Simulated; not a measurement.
# Charge state 0 of N_F in Rb2LiAlF6 (Fm-3m)

One charge state (0) of a substitutional impurity in Rb2LiAlF6 (Fm-3m), run in a cell of 40 host atoms with 1 F taken out and 1 N put in.

Calculated with an electronic-structure code; plane-wave PAW DFT, PBEsol; relaxation and single points of a defect supercell.

### Step 1. Starting point

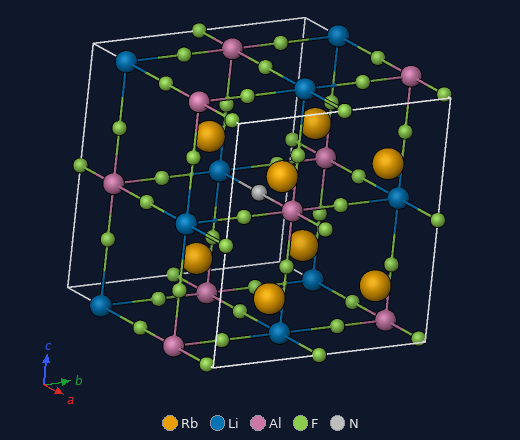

The starting structure, seen slightly off an axis (rubidium orange, lithium blue, aluminium pink, fluorine green, nitrogen light grey). Some periodic images of atoms are drawn too.

The cell holds 40 atoms: 8 Rb, 4 Li, 4 Al, 23 F and 1 N. Its edges and angles: a = 8.068 Å, b = 8.068 Å, c = 8.068 Å, α = 90.0°, β = 90.0°, γ = 90.0°. It derives from Rb2LiAlF6 (space group Fm-3m). Nearest the centre at fractional (0.772, 0.500, 0.500): N28 at 0.00 Å, Al14 at 1.84 Å, Li12 at 2.20 Å, F33 at 2.60 Å, F38 at 2.60 Å, F22 at 2.60 Å, F30 at 2.60 Å, Rb7 at 2.86 Å.

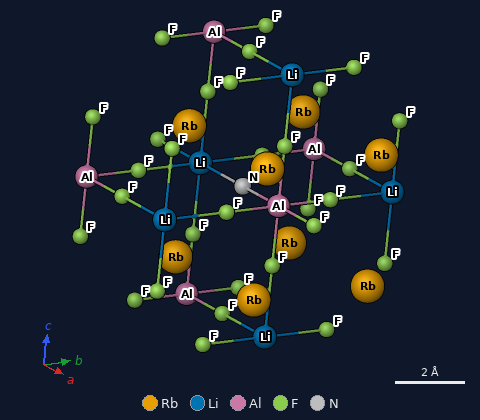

The atoms within 5 Å of the centre.

Known beforehand: the electronic dielectric constant, 2.22, and the static one, 10.83, computed on the host (DFPT, PBEsol).

The cell's shortest repeat is 8.1 Å.

### Step 2. Geometry, PBEsol

Each atom starts 0.05 Å or so off its site in a random direction: a symmetric start keeps its symmetry, and would miss off-centre moves and Jahn–Teller distortions. Forces are taken at one point at (¼, ¼, ¼).

A first try with fixed occupations did not converge (246 cycles in all, 60 s). This run has a Fermi–Dirac width of 0.01 eV.

Contents of q0.relax_smeared/input.yaml:

```yaml
crystal:
  lattice:
    - [8.06774247, 0.0, 0.0]
    - [0.0, 8.06774247, 0.0]
    - [0.0, 0.0, 8.06774247]
  atoms:
    - { symbol: Rb, position: [0.25, 0.25, 0.75] }
    - { symbol: Rb, position: [0.25, 0.75, 0.25] }
    - { symbol: Rb, position: [0.75, 0.25, 0.25] }
    - { symbol: Rb, position: [0.75, 0.75, 0.75] }
    - { symbol: Rb, position: [0.25, 0.25, 0.25] }
    - { symbol: Rb, position: [0.25, 0.75, 0.75] }
    - { symbol: Rb, position: [0.75, 0.25, 0.75] }
    - { symbol: Rb, position: [0.75, 0.75, 0.25] }
    - { symbol: Li, position: [0.0, 0.0, 0.5] }
    - { symbol: Li, position: [0.0, 0.5, 0.0] }
    - { symbol: Li, position: [0.5, 0.0, 0.0] }
    - { symbol: Li, position: [0.5, 0.5, 0.5] }
    - { symbol: Al, position: [0.0, 0.0, 0.0] }
    - { symbol: Al, position: [0.0, 0.5, 0.5] }
    - { symbol: Al, position: [0.5, 0.0, 0.5] }
    - { symbol: Al, position: [0.5, 0.5, 0.0] }
    - { symbol: F, position: [0.22791825, 0.0, 0.0] }
    - { symbol: F, position: [0.22791825, 0.5, 0.5] }
    - { symbol: F, position: [0.72791825, 0.0, 0.5] }
    - { symbol: F, position: [0.72791825, 0.5, 0.0] }
    - { symbol: F, position: [0.0, 0.0, 0.22791825] }
    - { symbol: F, position: [0.0, 0.5, 0.72791825] }
    - { symbol: F, position: [0.5, 0.0, 0.72791825] }
    - { symbol: F, position: [0.5, 0.5, 0.22791825] }
    - { symbol: F, position: [0.27208175, 0.0, 0.5] }
    - { symbol: F, position: [0.27208175, 0.5, 0.0] }
    - { symbol: F, position: [0.77208175, 0.0, 0.0] }
    - { symbol: "N", position: [0.77208175, 0.5, 0.5] }
    - { symbol: F, position: [0.0, 0.22791825, 0.0] }
    - { symbol: F, position: [0.0, 0.72791825, 0.5] }
    - { symbol: F, position: [0.5, 0.22791825, 0.5] }
    - { symbol: F, position: [0.5, 0.72791825, 0.0] }
    - { symbol: F, position: [0.0, 0.27208175, 0.5] }
    - { symbol: F, position: [0.0, 0.77208175, 0.0] }
    - { symbol: F, position: [0.5, 0.27208175, 0.0] }
    - { symbol: F, position: [0.5, 0.77208175, 0.5] }
    - { symbol: F, position: [0.0, 0.0, 0.77208175] }
    - { symbol: F, position: [0.0, 0.5, 0.27208175] }
    - { symbol: F, position: [0.5, 0.0, 0.27208175] }
    - { symbol: F, position: [0.5, 0.5, 0.77208175] }
  host:
    repeats: [1, 1, 1]
    atoms:
      - { symbol: Rb, position: [0.25, 0.25, 0.75] }
      - { symbol: Rb, position: [0.25, 0.75, 0.25] }
      # ... 38 more atoms of the perfect host
basis:
  ecutwfc: 420
  xc_grid: 2
hamiltonian:
  xc: pbesol
  pseudopotentials: { kind: paw, paw: { folder: soft_1 }, xc_functional: pbe }
kpoints:
  mp_grid: { grid: [1, 1, 1], shift: [0.25, 0.25, 0.25] }
scf:
  occupations: { method: fermi_dirac, width: 0.01 }
  max_iter: 80
output:
  forces: true
  charged_corrections:
    epsilon: 2.22
    static_epsilon: 10.83
    defect_position: [0.772082, 0.5, 0.5]
relax:
  f_tol: 0.01
  max_steps: 80
  random_displacement: { amplitude: 0.05, seed: 7217 }
checkpoint:
  write: "../q0.relax_smeared.run"
  compress: false
  write_wavefunctions: true
  write_every: 100000
```

Launch:

```console
$ dft run input.yaml --threads 4 --pin off --max-ram 15073MiB --backend cpu --events-out ev --progress --plain --runs-dir out
```

Numbers of over 12 decimals in the logs are rounded to 6 here.

Log:

```text
[... repeated set-up lines and file paths are left out, and long positions are rounded to six places ...]
Engine: dft, aarch64-unknown-linux-gnu
Pseudopotentials: kind: paw
Pseudopotential: Rb, paw, valence charge 9, recommended cutoff 420 eV (normal), soft_1/Rb.paw
Pseudopotential: Li, paw, valence charge 3, recommended cutoff 420 eV (normal), soft_1/Li.paw
Pseudopotential: Al, paw, valence charge 3, recommended cutoff 420 eV (normal), soft_1/Al.paw
Pseudopotential: F, paw, valence charge 7, recommended cutoff 420 eV (normal), soft_1/F.paw
Pseudopotential: N, paw, valence charge 5, recommended cutoff 420 eV (normal), soft_1/N.paw
Functional definition: PBEsol
  exchange = pbesol_x
  correlation = pbesol_c
Crystal: 40 atoms, lattice volume = 525.117 Å³
Basis set: ecut = 420 eV, 10251 PW (Γ), exchange–correlation on 108×108×108 points (8 copies of the dense FFT grid, shifted against one another)
Bands: 171, of which v1, the nominal top of the filled ones, is band 131 counted from 1 (130 counted from 0)
Symmetry: 1 space group operations
k-points: 1
Non-local potential: Rb, projectors of the file, l = 0: 3, l = 1: 2, l = 2: 2
Non-local potential: Li, projectors of the file, l = 0: 3, l = 1: 2, l = 2: 1
Non-local potential: Al, projectors of the file, l = 0: 2, l = 1: 2, l = 2: 1
Non-local potential: F, projectors of the file, l = 0: 2, l = 1: 2, l = 2: 1
Non-local potential: N, projectors of the file, l = 0: 2, l = 1: 2, l = 2: 1
PAW form: soft (Blöchl's): semilocal exchange-correlation on the pseudo side does not see the compensation charge
PAW frozen core: Rb, regenerated for the run's functional, and the local potential with it (the file was generated under x = pbe(κ = 0.804, μ = 0.219515), c = pbe(β = 0.066725))
PAW frozen core: Al, regenerated for the run's functional, and the local potential with it (the file was generated under x = pbe(κ = 0.804, μ = 0.219515), c = pbe(β = 0.066725))
PAW frozen core: F, regenerated for the run's functional, and the local potential with it (the file was generated under x = pbe(κ = 0.804, μ = 0.219515), c = pbe(β = 0.066725))
PAW frozen core: N, regenerated for the run's functional, and the local potential with it (the file was generated under x = pbe(κ = 0.804, μ = 0.219515), c = pbe(β = 0.066725))
PAW one-centre angular grid: Rb, 110 points (default); XC on 64 Gauss nodes
PAW one-centre angular grid: Li, 110 points (default); XC on 64 Gauss nodes
PAW one-centre angular grid: Al, 110 points (default); XC on 64 Gauss nodes
PAW one-centre angular grid: F, 110 points (default); XC on 64 Gauss nodes
PAW one-centre angular grid: N, 110 points (default); XC on 64 Gauss nodes
Initial density: superposition of atomic densities (chi_scale 0.1, normalization cell, long waves kept (reshape's long-wave potential 0.16 eV rms))
Initial wavefunctions: pseudopotential atomic-orbital guess
Functional: x = pbesol(κ = 0.804, μ = 0.123457), c = pbesol(β = 0.046)
SCF iter   1: F=—  HF=-47519.272725 eV  |F-HF|=—  |Δ(HF+E_count)|=         —  Δρ=1.31e-1  dr2=1.27e2  ethr=3.10e-3  ⟨swp⟩=6.0  Hψ=739  notcnv=0  defer=21
preconditioner: auto → Resta (q_TF=auto, 2.430 Å⁻¹)  ε∞=3.6  [insulator: Δε(μ)=0.052 eV  Ē_g=15.550 eV  σ=0.010 eV  W_gap=0.86  n_scr=122 (ndim 8)  ℏωp=25.0 eV  f_vac=0.000  D(μ)=25.93/eV (n_scr^D=250)  ε∞_Penn≈3.6]
SCF iter   2: F=—  HF=-47493.675300 eV  |F-HF|=—  |Δ(HF+E_count)|=    2.56e1  Δρ=4.78e-2  dr2=1.38e1  ethr=3.10e-3  ⟨swp⟩=4.0  Hψ=346  notcnv=0  defer=32
SCF iter   3: F=—  HF=-47490.341259 eV  |F-HF|=—  |Δ(HF+E_count)|=    3.33e0  Δρ=4.35e-2  dr2=6.25e0  ethr=3.10e-3  ⟨swp⟩=3.0  Hψ=307  notcnv=0  defer=32
SCF iter   4: F=—  HF=-47489.199389 eV  |F-HF|=—  |Δ(HF+E_count)|=    1.14e0  Δρ=3.84e-2  dr2=3.38e0  ethr=2.39e-3  ⟨swp⟩=3.0  Hψ=307  notcnv=0  defer=32
SCF iter   5: F=—  HF=-47488.726282 eV  |F-HF|=—  |Δ(HF+E_count)|=   4.73e-1  Δρ=3.14e-2  dr2=2.07e0  ethr=1.29e-3  ⟨swp⟩=2.0  Hψ=147  notcnv=0  defer=32
SCF iter   6: F=—  HF=-47488.622021 eV  |F-HF|=—  |Δ(HF+E_count)|=   1.04e-1  Δρ=3.35e-2  dr2=2.03e0  ethr=7.89e-4  ⟨swp⟩=3.0  Hψ=300  notcnv=0  defer=35
SCF iter   7: F=—  HF=-47488.579267 eV  |F-HF|=—  |Δ(HF+E_count)|=   4.28e-2  Δρ=3.23e-2  dr2=1.92e0  ethr=7.76e-4  ⟨swp⟩=1.0  Hψ=136  notcnv=0  defer=35
SCF iter   8: F=—  HF=-47488.490274 eV  |F-HF|=—  |Δ(HF+E_count)|=   8.90e-2  Δρ=2.29e-2  dr2=9.71e-1  ethr=7.32e-4  ⟨swp⟩=1.0  Hψ=136  notcnv=0  defer=35
SCF iter   9: F=—  HF=-47488.468632 eV  |F-HF|=—  |Δ(HF+E_count)|=   2.16e-2  Δρ=6.26e-3  dr2=7.53e-2  ethr=3.70e-4  ⟨swp⟩=1.0  Hψ=136  notcnv=0  defer=35
SCF iter  10: F=—  HF=-47488.468916 eV  |F-HF|=—  |Δ(HF+E_count)|=   2.83e-4  Δρ=7.77e-3  dr2=1.14e-1  ethr=2.87e-5  ⟨swp⟩=2.0  Hψ=137  notcnv=0  defer=35
SCF iter  11: F=—  HF=-47488.467947 eV  |F-HF|=—  |Δ(HF+E_count)|=   9.69e-4  Δρ=5.40e-3  dr2=5.51e-2  ethr=2.87e-5  ⟨swp⟩=1.0  Hψ=197  notcnv=0  defer=35
SCF iter  12: F=—  HF=-47488.467170 eV  |F-HF|=—  |Δ(HF+E_count)|=   7.78e-4  Δρ=1.92e-3  dr2=6.91e-3  ethr=2.10e-5  ⟨swp⟩=1.0  Hψ=136  notcnv=0  defer=35
SCF iter  13: F=—  HF=-47488.467080 eV  |F-HF|=—  |Δ(HF+E_count)|=   8.94e-5  Δρ=1.22e-3  dr2=2.70e-3  ethr=2.64e-6  ⟨swp⟩=1.0  Hψ=136  notcnv=0  defer=35
SCF iter  14: F=—  HF=-47488.467042 eV  |F-HF|=—  |Δ(HF+E_count)|=   3.83e-5  Δρ=2.30e-4  dr2=9.65e-5  ethr=1.03e-6  ⟨swp⟩=1.0  Hψ=136  notcnv=0  defer=35
SCF iter  15: F=—  HF=-47488.466081 eV  |F-HF|=—  |Δ(HF+E_count)|=   9.61e-4  Δρ=1.42e-4  dr2=3.93e-5  ethr=3.68e-8  ⟨swp⟩=2.0  Hψ=272  notcnv=0  defer=35
SCF iter  16: F=—  HF=-47488.466080 eV  |F-HF|=—  |Δ(HF+E_count)|=   3.45e-7  Δρ=6.36e-5  dr2=7.85e-6  ethr=1.50e-8  ⟨swp⟩=1.0  Hψ=136  notcnv=0  defer=35
SCF iter  17: F=-47488.466080 eV  HF=-47488.466080 eV  |F-HF|=7.28e-8  |Δ(HF+E_count)|=   1.11e-7  Δρ=8.18e-6  dr2=1.41e-7  ethr=9.54e-10  ⟨swp⟩=2.0  Hψ=437  notcnv=0
SCF 1 converged in 17 iterations: F = -47488.466080 eV  dr2 = 1.41e-7
  greatest PAW one-centre occupation: 1.000 electrons in one spin orbital (limit 2), on the Li atom at site 11 (counted from 0), in its partial waves of l = 0
relax step   1: F+E_penalty+E_count = -47488.46608031 eV  Δ(F+E_penalty+E_count) = +0.000e0 eV  max|allowed force component| = 1.571e0 eV/Å  Δτ_max = 0.0000 Å  (17 SCF iters, dr2 threshold 2.50e-6 eV, accepted)
[... the SCF cycles and remarks between the steps are left out from here to the last step ...]
relax step   2: F+E_penalty+E_count = -47488.57515109 eV  Δ(F+E_penalty+E_count) = -1.091e-1 eV  max|allowed force component| = 1.001e0 eV/Å  Δτ_max = 0.1893 Å  (16 SCF iters, dr2 threshold 1.00e-4 eV, accepted)
[...]
SCF iter   6: F=—  HF=-47488.855040 eV  |F-HF|=—  |Δ(HF+E_count)|=   2.65e-5  Δρ=2.98e-4  dr2=1.72e-4  ethr=9.91e-9  ⟨swp⟩=2.0  Hψ=233  notcnv=0  defer=35
SCF iter   7: F=—  HF=-47488.855036 eV  |F-HF|=—  |Δ(HF+E_count)|=   3.40e-6  Δρ=4.02e-5  dr2=6.10e-6  ethr=9.91e-9  ⟨swp⟩=1.0  Hψ=136  notcnv=0  defer=35
SCF iter   8: F=—  HF=-47488.855036 eV  |F-HF|=—  |Δ(HF+E_count)|=   5.26e-7  Δρ=7.51e-6  dr2=1.25e-6  ethr=2.33e-9  ⟨swp⟩=1.0  Hψ=136  notcnv=0  defer=35
SCF iter   9: F=—  HF=-47488.855036 eV  |F-HF|=—  |Δ(HF+E_count)|=   2.70e-7  Δρ=3.92e-6  dr2=3.18e-7  ethr=4.79e-10  ⟨swp⟩=2.0  Hψ=220  notcnv=0  defer=35
SCF iter  10: F=—  HF=-47488.855036 eV  |F-HF|=—  |Δ(HF+E_count)|=   5.14e-8  Δρ=2.60e-6  dr2=1.08e-7  ethr=1.21e-10  ⟨swp⟩=2.0  Hψ=196  notcnv=0  defer=35
SCF iter  11: F=—  HF=-47488.855036 eV  |F-HF|=—  |Δ(HF+E_count)|=   1.95e-8  Δρ=1.13e-5  dr2=2.65e-7  ethr=3.82e-11  ⟨swp⟩=4.0  Hψ=425  notcnv=0  recentre
SCF iter  12: F=—  HF=-47488.855036 eV  |F-HF|=—  |Δ(HF+E_count)|=   8.81e-8  Δρ=6.17e-5  dr2=6.91e-6  ethr=4.11e-11  ⟨swp⟩=2.0  Hψ=233  notcnv=0  defer=35
SCF iter  13: F=-47488.855036 eV  HF=-47488.855036 eV  |F-HF|=4.45e-9  |Δ(HF+E_count)|=   1.01e-7  Δρ=1.11e-6  dr2=9.87e-9  ethr=3.82e-11  ⟨swp⟩=1.0  Hψ=408  notcnv=0
SCF 8 converged in 13 iterations: F = -47488.855036 eV  dr2 = 9.87e-9
relax step   8: F+E_penalty+E_count = -47488.85503557 eV  Δ(F+E_penalty+E_count) = -6.270e-5 eV  max|allowed force component| = 7.496e-3 eV/Å  Δτ_max = 0.0029 Å  (13 SCF iters, accepted)
NSCF: frozen V_eff on 1 k-points
the band table was solved once a step of the walk had ended and its energy, with any forces and stress, was formed, with the checks that follow a solve (784 applications of the Hamiltonian). They found nothing against the state; [...]
SCF converged after 13 iterations
Free energy (F): -47488.855036 eV
Harris-Foulkes:  -47488.855036 eV  (|F-HF|=4.45e-9)
Internal energy: -47488.827319 eV  (E = F + TS)
E sigma→0 (E₀):  -47488.841177 eV
Entropy (-TS):   -0.027717 eV (-0.693 meV/atom)
Fermi energy:    4.631378 eV
--- Per-component energies (eV) ---
  E_band       = -1445.819119
  E_kinetic    = 6314.038039
  E_local      = -17642.146454  (includes V_loc(G=0)·N_el)
  E_nonlocal   = 3520.241181
  E_hartree    = 6005.360677
  E_xc         = -2992.061536
  E_vxc        = -3547.098149  (∫ρ·V_xc dr)
  E_paw        = -27184.830618  (= ΣΔE_a)
  E_vpaw       = -2101.593386  (= ΣTr[D̂ρ^β])
  E_aug_tail   = 0.017809  (compensation charges beyond the density's cutoff)
  E_ewald      = -15511.516622
  E_core_change = 2.070206  (= ΣΔE_core)
  E_smearing   = -0.027717  (= −TS)
  E_closure    = -0.000000  (closes the sum)
  Σ components = -47488.855036   (vs F -47488.855036, Δ=0.00e0)
--- Forces (eV/Å), atoms counted from 1 ---
  atom   1  Rb    -0.00078456    -0.00180507     0.00241323
  atom   2  Rb    -0.00182072     0.00154336    -0.00035072
  atom   3  Rb     0.00088789    -0.00111026    -0.00086102
  atom   4  Rb     0.00089481    -0.00067284    -0.00084698
  atom   5  Rb    -0.00150472    -0.00237882    -0.00198564
  atom   6  Rb    -0.00119758     0.00092419     0.00070134
  atom   7  Rb     0.00041684    -0.00009515     0.00087372
  atom   8  Rb     0.00160760     0.00029625     0.00124134
  atom   9  Li    -0.00147359    -0.00283489    -0.00044220
  atom  10  Li    -0.00096264    -0.00316732    -0.00089931
  atom  11  Li    -0.00168664     0.00164250     0.00205538
  atom  12  Li     0.00749659    -0.00182753     0.00044452
  atom  13  Al    -0.00055296    -0.00077814     0.00128410
  atom  14  Al     0.00197580    -0.00088858     0.00468798
  atom  15  Al     0.00096913    -0.00304642    -0.00175881
  atom  16  Al     0.00212214    -0.00502163    -0.00103800
  atom  17  F      0.00056312     0.00032475    -0.00030522
  atom  18  F     -0.00208056     0.00071371    -0.00143036
  atom  19  F     -0.00129470    -0.00017581     0.00041425
  atom  20  F     -0.00094107     0.00104128    -0.00045342
  atom  21  F      0.00051048    -0.00031446     0.00099591
  atom  22  F     -0.00043056     0.00103711    -0.00082701
  atom  23  F      0.00003439     0.00007171    -0.00162686
  atom  24  F     -0.00028493     0.00135773    -0.00007563
  atom  25  F      0.00177216     0.00039422     0.00013388
  atom  26  F      0.00081239     0.00076127     0.00015421
  atom  27  F      0.00041647    -0.00055597    -0.00044776
  atom  28  N     -0.00409930     0.00097253    -0.00045889
  atom  29  F      0.00061910     0.00348918    -0.00052429
  atom  30  F     -0.00012509     0.00117205    -0.00019200
  atom  31  F     -0.00010349     0.00186758     0.00024370
  atom  32  F      0.00014531    -0.00103003     0.00005174
  atom  33  F     -0.00050937     0.00336300    -0.00017226
  atom  34  F      0.00002407    -0.00115796    -0.00033399
  atom  35  F     -0.00084418     0.00406521    -0.00001899
  atom  36  F      0.00030864    -0.00080101     0.00028108
  atom  37  F      0.00034358    -0.00006515    -0.00231002
  atom  38  F     -0.00087294     0.00105562     0.00006711
  atom  39  F     -0.00030916     0.00010463     0.00121240
  atom  40  F     -0.00000103     0.00156539     0.00005685
  max |Σ_I F_I| component: 4.66e-5 eV/Å
--- Band table (eV) ---
  k-point 0: bands = ["-38.9773", "-38.9458", "-38.9456", "-38.4154", [... 163 left out ...] "15.4678", "15.7457", "15.7722", "15.7879"]
--- Relaxed structure (8 steps of the walk, 8 accepted, 0 SCFs on fresh bases) ---
  F+E_penalty+E_count = -47488.85503557 eV   max|allowed force component| = 7.496e-3 eV/Å
  atoms:
    - { symbol: Rb, position: [0.251343, 0.250403, 0.751263] }
    - { symbol: Rb, position: [0.251839, 0.750681, 0.250923] }
    - { symbol: Rb, position: [0.750155, 0.247747, 0.247947] }
    - { symbol: Rb, position: [0.749137, 0.751803, 0.751947] }
    - { symbol: Rb, position: [0.250714, 0.249448, 0.249588] }
    - { symbol: Rb, position: [0.252081, 0.749705, 0.749909] }
    - { symbol: Rb, position: [0.749622, 0.248326, 0.752763] }
    - { symbol: Rb, position: [0.749144, 0.752220, 0.248909] }
    - { symbol: Li, position: [0.006771, 0.000426, 0.502446] }
    - { symbol: Li, position: [0.006549, 0.503956, 0.000596] }
    - { symbol: Li, position: [0.492942, -0.000762, -0.000632] }
    - { symbol: Li, position: [0.500460, 0.496775, 0.498193] }
    - { symbol: Al, position: [0.002027, -0.000765, -1.666596170864336e-5] }
    - { symbol: Al, position: [0.005262, 0.500180, 0.500498] }
    - { symbol: Al, position: [0.499199, 0.000800, 0.500589] }
    - { symbol: Al, position: [0.499237, 0.500173, 0.000842] }
    - { symbol: F, position: [0.230358, -0.000919, -0.000108] }
    - { symbol: F, position: [0.231000, 0.499661, 0.500205] }
    - { symbol: F, position: [0.726861, 0.000909, 0.500746] }
    - { symbol: F, position: [0.726914, 0.500416, 0.000963] }
    - { symbol: F, position: [0.001941, -0.000845, 0.227501] }
    - { symbol: F, position: [0.003589, 0.500225, 0.730323] }
    - { symbol: F, position: [0.499059, 0.000703, 0.729295] }
    - { symbol: F, position: [0.497899, 0.499926, 0.227093] }
    - { symbol: F, position: [0.270385, 0.000726, 0.500789] }
    - { symbol: F, position: [0.270459, 0.500467, 0.000824] }
    - { symbol: F, position: [0.774269, -0.000933, -0.000114] }
    - { symbol: N, position: [0.763715, 0.499415, 0.499955] }
    - { symbol: F, position: [0.001917, 0.226548, -2.2852663701296996e-5] }
    - { symbol: F, position: [0.003636, 0.729913, 0.500509] }
    - { symbol: F, position: [0.497803, 0.227054, 0.500479] }
    - { symbol: F, position: [0.499109, 0.728835, 0.000762] }
    - { symbol: F, position: [0.003307, 0.270146, 0.500633] }
    - { symbol: F, position: [0.002014, 0.771290, 1.9147690906724425e-5] }
    - { symbol: F, position: [0.499128, 0.271580, 0.000774] }
    - { symbol: F, position: [0.498193, 0.774774, 0.500476] }
    - { symbol: F, position: [0.002014, -0.000807, 0.772199] }
    - { symbol: F, position: [0.003342, 0.500344, 0.270570] }
    - { symbol: F, position: [0.499072, 0.000704, 0.272065] }
    - { symbol: F, position: [0.498210, 0.499911, 0.774770] }
```

Run time: 46 s. Hardware: 4 threads of Arm Neoverse V1, shared host; peak memory 0.83 GiB.

(Continued in part 2 of 2.)

[Logs are printed without paths, hosts, clocks, repeated set-up lines and the standing remarks that a program may print on its own settings, such as how far it seeks lower states.]

[Hosts, paths, dates, database ids (printed as entryN), source tags and the programs' standing remarks are cut or masked in the printed files.]

[A defect's name tells the site on which it was built; relaxed atoms can leave that site.]

[For some hosts the program warned that the k-mesh of the response run may be too coarse for force constants and the static dielectric constant; such warnings are not shown here.]
